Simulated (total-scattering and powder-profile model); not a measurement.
# How far must one measure? G(r) of KV₅Se₈ and the range of Q

KV₅Se₈ (space group C2/m, No. 12), with a = 18.597 Å, b = 3.700 Å, c = 8.963 Å and β = 104.5° (computed by DFT). G(r) was computed from the structure for X-rays, with the data cut at Q = 8 and 30 Å⁻¹.

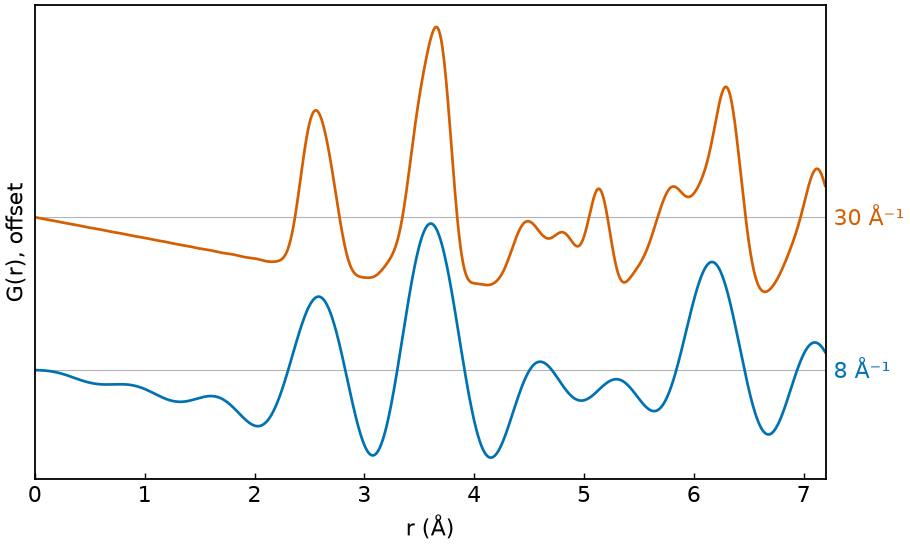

Two distances can be told apart only if they differ by about π/Q_max, which is 0.39 Å at 8 Å⁻¹ and 0.10 Å at 30 Å⁻¹. Thermal motion sets another limit: the pairs at the first distance alone give a peak about 0.21 Å wide, however far the data go. The cut also leaves ripples around every peak, with a period of about 2π/Q_max, 0.79 Å in the lowest curve. They are no distances, though they look like small peaks. The run says nothing on whether this crystal structure is the stable one.
